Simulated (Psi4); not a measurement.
# C4H8 (isobutene): PBE0/6-31G(d) (spherical functions)

What is the vertical singlet–triplet gap of C4H8 (isobutene) at PBE0/6-31G* (spherical functions)? The job is set up through a Python script.

The results are computed with Psi4 1.11.

1 further run of the same task is left out (set aside as unsound or not needed).

**Measured values to compare with.**

NIST CCCBDB quotes, for the gas: dipole moment 0.5 D.

How close the calculation comes is told below.

### Step 1. The molecule

The species is C4H8 (12 atoms), meant as a singlet with charge 0. As SMILES, `C=C(C)C`. The shape is that of a PBE0-D4/def2-TZVP optimisation.

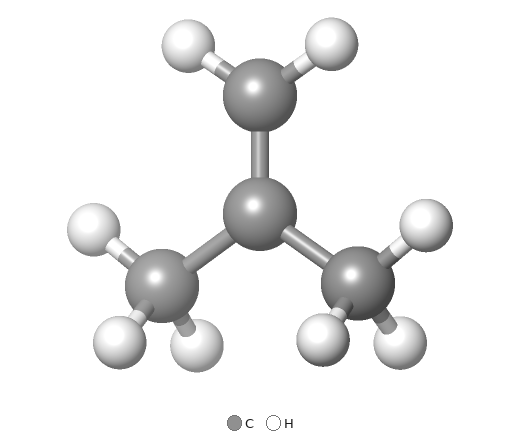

The structure, seen from a chosen angle (carbon grey, hydrogen white).

### Step 2. Energy and gradient at PBE0/6-31G(d) (spherical functions)

calc.py

```python
import psi4

psi4.set_memory('1600 MB')
psi4.set_num_threads(1)
psi4.core.set_output_file('run.log', False)

mol = psi4.geometry("""
0 1
C     -0.574120     1.411480    -0.250890
C     -0.080110     0.196690    -0.034980
C      0.052960    -0.375770     1.340390
C      0.379100    -0.686080    -1.151630
H     -0.665480     1.815140    -1.253360
H     -0.904100     2.041770     0.567700
H     -0.516670    -1.306910     1.430310
H     -0.299190     0.318290     2.104310
H      1.096630    -0.627710     1.556930
H     -0.178340    -1.628870    -1.155760
H      0.254300    -0.208180    -2.123920
H      1.435040    -0.949860    -1.029100
units angstrom
symmetry c1
no_reorient
no_com
""")

psi4.set_options({
    'puream': True,
    'e_convergence': 1e-09,
    'd_convergence': 1e-08,
    'scf_type': 'pk',
    'dft_radial_points': 99,
    'dft_spherical_points': 590,
})

e, wfn = psi4.gradient('pbe0/6-31G*', molecule=mol, return_wfn=True)
psi4.oeprop(wfn, 'MULLIKEN_CHARGES', 'LOWDIN_CHARGES', 'WIBERG_LOWDIN_INDICES', title='PBE0')
print('gradient / Eh bohr^-1')
print(e.np.round(6))
print(f'energy = {wfn.energy():.10f} Eh')
for k, v in sorted(psi4.core.scalar_variables().items()):
    print(f'{k:45s} {v:18.10f}')
```

Launch:

```console
$ python calc.py
```

run.log, cut to the lines that bear on the results:

```text
[...]
  Running in c1 symmetry.
[...]
  Nuclear repulsion =  120.176034512544106
[...]
  Multiplicity = 1
[...]
  Nalpha       = 16
  Nbeta        = 16
[...]
    Number of basis functions: 72
[...]
   @RKS iter   1:  -156.71997433170355   -3.46686e-01   1.01690e-02 DIIS/ADIIS
[...]
   @RKS iter  10:  -157.01967381282824   -5.28644e-12   4.64416e-09 DIIS
[...]
    Orbital Energies [Eh]
    ---------------------
    Doubly Occupied:
       1A    -10.233249     2A    -10.213921     3A    -10.213888
       4A    -10.204070     5A     -0.828121     6A     -0.710877
       7A     -0.695754     8A     -0.535044     9A     -0.463155
      10A     -0.453994    11A     -0.442108    12A     -0.393986
      13A     -0.377891    14A     -0.370758    15A     -0.345183
      16A     -0.249558
[...]
  @RKS Final Energy:  -157.01967381282824
   => Energetics <=
    Nuclear Repulsion Energy =            120.1760345125441063
    One-Electron Energy =                -447.6324035980054532
    Two-Electron Energy =                 189.0449337943163926
    DFT Exchange-Correlation Energy =     -18.6082385216832868
    Empirical Dispersion Energy =           0.0000000000000000
    VV10 Nonlocal Energy =                  0.0000000000000000
    Total Energy =                       -157.0196738128282448
[...]
 Multipole Moments:
 ------------------------------------------------------------------------------------
     Multipole            Electronic (a.u.)      Nuclear  (a.u.)        Total (a.u.)
 ------------------------------------------------------------------------------------
 L = 1.  Multiply by 2.5417464519 to convert [e a0] to [Debye]
 Dipole X            :          2.1759159           -2.0991645            0.0767514
 Dipole Y            :         -5.3510055            5.1619570           -0.1890485
 Dipole Z            :          0.9511399           -0.9175565            0.0335834
 Magnitude           :                                                    0.2067800
[...]
  -Total Gradient:
     Atom            X                  Y                   Z
    ------   -----------------  -----------------  -----------------
       1        0.001801746215    -0.004281282621     0.000768094240
       2       -0.001261197739     0.003000528735    -0.000538428913
       3       -0.000181410847     0.000519075383    -0.000354443137
       4       -0.000254152494     0.000583022439     0.000161462573
       5        0.000413451429    -0.001308674751     0.001600971134
       6        0.000752314986    -0.001645434072    -0.001078389431
       7        0.001092156853     0.001788216937    -0.000682121265
       8        0.000628905157    -0.001136181521    -0.001922235337
       9       -0.001928736369     0.000510455349    -0.000914036304
      10        0.000937039777     0.001926253652     0.000483582419
      11        0.000085157011    -0.000618562632     0.002231086118
      12       -0.002082889459     0.000656726184     0.000245496175
[...]
  Mulliken Charges: (a.u.)
   Center  Symbol    Alpha    Beta     Spin     Total
       1     C     3.22045  3.22045  0.00000 -0.44089
       2     C     2.90138  2.90138  0.00000  0.19723
       3     C     3.29135  3.29135  0.00000 -0.58269
       4     C     3.29135  3.29135  0.00000 -0.58269
       5     H     0.42065  0.42065  0.00000  0.15871
       6     H     0.42065  0.42065  0.00000  0.15871
       7     H     0.40924  0.40924  0.00000  0.18152
       8     H     0.40862  0.40862  0.00000  0.18276
       9     H     0.40923  0.40923  0.00000  0.18154
      10     H     0.40924  0.40924  0.00000  0.18153
      11     H     0.40862  0.40862  0.00000  0.18276
[...]
```

On the terminal:

```text
gradient / Eh bohr^-1
[[ 1.802e-03 -4.281e-03  7.680e-04]
 [-1.261e-03  3.001e-03 -5.380e-04]
 [-1.810e-04  5.190e-04 -3.540e-04]
 [-2.540e-04  5.830e-04  1.610e-04]
 [ 4.130e-04 -1.309e-03  1.601e-03]
 [ 7.520e-04 -1.645e-03 -1.078e-03]
 [ 1.092e-03  1.788e-03 -6.820e-04]
 [ 6.290e-04 -1.136e-03 -1.922e-03]
 [-1.929e-03  5.100e-04 -9.140e-04]
 [ 9.370e-04  1.926e-03  4.840e-04]
 [ 8.500e-05 -6.190e-04  2.231e-03]
 [-2.083e-03  6.570e-04  2.450e-04]]
energy = -157.0196738128 Eh
CURRENT ENERGY                                   -157.0196738128
CURRENT REFERENCE ENERGY                         -157.0196738128
DD SOLVATION ENERGY                                 0.0000000000
DFT FUNCTIONAL TOTAL ENERGY                      -157.0196738128
DFT TOTAL ENERGY                                 -157.0196738128
DFT VV10 ENERGY                                     0.0000000000
DFT XC ENERGY                                     -18.6082385217
GRID ELECTRONS ALPHA                               15.9999995168
GRID ELECTRONS BETA                                15.9999995168
GRID ELECTRONS TOTAL                               31.9999990337
NUCLEAR REPULSION ENERGY                          120.1760345125
ONE-ELECTRON ENERGY                              -447.6324035980
PCM POLARIZATION ENERGY                             0.0000000000
PE ENERGY                                           0.0000000000
SCF ITERATION ENERGY                             -157.0196738128
SCF ITERATIONS                                     10.0000000000
SCF TOTAL ENERGY                                 -157.0196738128
TWO-ELECTRON ENERGY                               189.0449337943
XC GRID RADIAL POINTS                              99.0000000000
XC GRID SPHERICAL POINTS                          590.0000000000
XC GRID TOTAL POINTS                           655269.0000000000
```

It took 26 s on 1 thread of Intel Xeon Platinum 8375C at 2.90GHz (Ice Lake), shared host; peak memory 0.93 GiB.

### Step 3. The triplet, same level

run.py

```python
import psi4

psi4.set_memory(1600000000)
psi4.set_num_threads(1)
psi4.core.set_output_file('psi4.out', False)

mol = psi4.geometry("""
0 3
C     -0.574120     1.411480    -0.250890
C     -0.080110     0.196690    -0.034980
C      0.052960    -0.375770     1.340390
C      0.379100    -0.686080    -1.151630
H     -0.665480     1.815140    -1.253360
H     -0.904100     2.041770     0.567700
H     -0.516670    -1.306910     1.430310
H     -0.299190     0.318290     2.104310
H      1.096630    -0.627710     1.556930
H     -0.178340    -1.628870    -1.155760
H      0.254300    -0.208180    -2.123920
H      1.435040    -0.949860    -1.029100
symmetry c1
""")

options = {'basis': '6-31G*', 'reference': 'uks', 'puream': True, 'e_convergence': 1e-09, 'd_convergence': 1e-08, 'scf_type': 'pk', 'dft_radial_points': 99, 'dft_spherical_points': 590, 'maxiter': 100}
psi4.set_options(options)

e_tot, wfn = psi4.gradient("PBE0", return_wfn=True)
print('gradient / Eh bohr^-1')
print(e_tot.np.round(6))
print(f'energy = {wfn.energy():.10f} Eh')
```

Launch:

```console
$ python run.py
```

psi4.out, cut to the lines that bear on the results:

```text
[...]
  Running in c1 symmetry.
[...]
  Nuclear repulsion =  120.176034512544092
[...]
  Multiplicity = 3
[...]
  Nalpha       = 17
  Nbeta        = 15
[...]
    Number of basis functions: 72
[...]
   @UKS iter   1:  -156.55605059532851   -1.82762e-01   1.00771e-02 ADIIS/DIIS
[...]
   @UKS iter  12:  -156.85948490591198   -6.19593e-12   5.12512e-09 DIIS
[...]
   @S^2 Observed:                2.008302710E+00
[...]
  @UKS Final Energy:  -156.85948490591198
   => Energetics <=
    Nuclear Repulsion Energy =            120.1760345125440921
    One-Electron Energy =                -447.4239197444393312
    Two-Electron Energy =                 189.0422825491557433
    DFT Exchange-Correlation Energy =     -18.6538822231725128
    Empirical Dispersion Energy =           0.0000000000000000
    VV10 Nonlocal Energy =                  0.0000000000000000
    Total Energy =                       -156.8594849059119838
[...]
  -Total Gradient:
     Atom            X                  Y                   Z
    ------   -----------------  -----------------  -----------------
       1        0.073964887029    -0.181925944320     0.032331386688
       2       -0.076829387843     0.188945358380    -0.033580910478
       3        0.002166131693    -0.007575282213     0.012952370866
       4        0.005154129376    -0.010394475817    -0.009755412447
       5        0.001222772378    -0.002768086014    -0.000758489784
       6        0.000911993258    -0.002457491332     0.001690711590
       7        0.002125446461     0.005468056527    -0.003384541998
       8        0.000675013839    -0.001012612913    -0.003168927958
       9       -0.004907643928     0.002504784877    -0.003940064318
      10        0.001366060352     0.006183828803     0.002393538532
      11       -0.000182765095    -0.000196758365     0.003380797169
      12       -0.005664656899     0.003223752630     0.001840406997
[...]
```

Standard output:

```text
gradient / Eh bohr^-1
[[ 7.39650e-02 -1.81926e-01  3.23310e-02]
 [-7.68290e-02  1.88945e-01 -3.35810e-02]
 [ 2.16600e-03 -7.57500e-03  1.29520e-02]
 [ 5.15400e-03 -1.03940e-02 -9.75500e-03]
 [ 1.22300e-03 -2.76800e-03 -7.58000e-04]
 [ 9.12000e-04 -2.45700e-03  1.69100e-03]
 [ 2.12500e-03  5.46800e-03 -3.38500e-03]
 [ 6.75000e-04 -1.01300e-03 -3.16900e-03]
 [-4.90800e-03  2.50500e-03 -3.94000e-03]
 [ 1.36600e-03  6.18400e-03  2.39400e-03]
 [-1.83000e-04 -1.97000e-04  3.38100e-03]
 [-5.66500e-03  3.22400e-03  1.84000e-03]]
energy = -156.8594849059 Eh
```

It took 41 s on 1 thread of Intel Xeon Platinum 8375C at 2.90GHz (Ice Lake), shared host; peak memory 0.93 GiB.

### Step 4. What came out

At PBE0/6-31G* (spherical functions):

```
                                        quantity          value
                           singlet: total energy  -157.01967 Eh
                          singlet: dipole moment         0.53 D
                            singlet: HOMO energy       -6.79 eV
                            singlet: LUMO energy        1.09 eV
                          singlet: HOMO–LUMO gap        7.88 eV
               singlet: largest force on an atom     0.242 eV/Å
                           triplet: total energy  -156.85948 Eh
                          triplet: dipole moment         0.21 D
     triplet: HOMO energy (highest over α and β)       -2.44 eV
                                   triplet: ⟨S²⟩          2.008
               triplet: largest force on an atom    10.630 eV/Å
vertical energy of the triplet above the singlet       4.359 eV
```

What this shows: At this shape the triplet lies 4.36 eV (101 kcal/mol) above the singlet. At PBE0/6-31G*: The measured dipole moment is 0.50 D (NIST CCCBDB); the computed value is 0.03 D (5 %) too high.
